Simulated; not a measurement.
# ⁷Li MAS spectrum of paramagnetic LiVCuO₄ at two spinning rates

LiVCuO₄ in the orthorhombic space group Imma. Its Cu ions each carry a spin of 1/2, and some of their spin density reaches the other nuclei. That density was computed with PBEsol (U = 6 eV on Cu), relaxed atoms and all moments parallel, and scaled down to the polarisation that a field gives above the ordering temperature, as S(S + 1)/(T − θ), with θ set to zero, which leaves the size of the shifts rough. The spread of the sidebands comes from the dipole fields of the ions. The spectra are drawn for 9.4 T (155.6 MHz) and 320 K, with lines of a set width; real ones are often much broader and then run together.

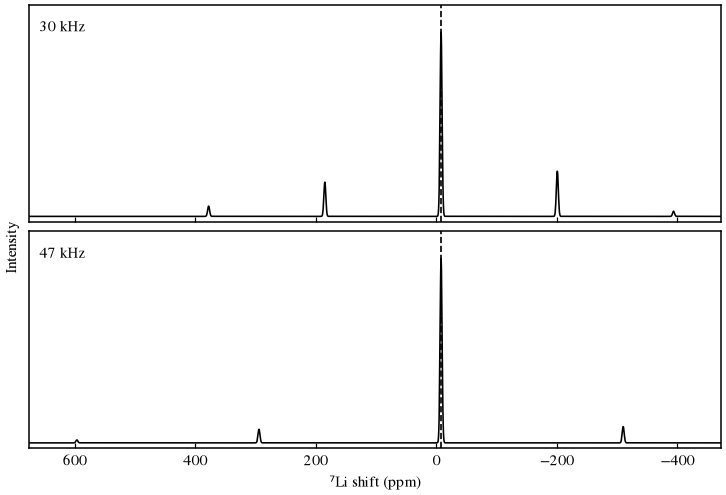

The isotropic line stands at −8 ppm (dashed) in both spectra. All others are sidebands, 193 ppm apart at 30 kHz and 302 ppm at 47 kHz, so they move when the rate changes and give themselves away. Faster spinning also leaves fewer of them. Orbital shifts and those from an anisotropic g aren't included. Quadrupolar couplings are left out too.

Cost of the run (SCF and fields at the nuclei, PBEsol+U, spin-polarised, LiVCuO4, 14 atoms, k-mesh 6×6×6, cutoff 420 eV): 29 s of wall time on 4 threads of Arm Neoverse V2, shared host.
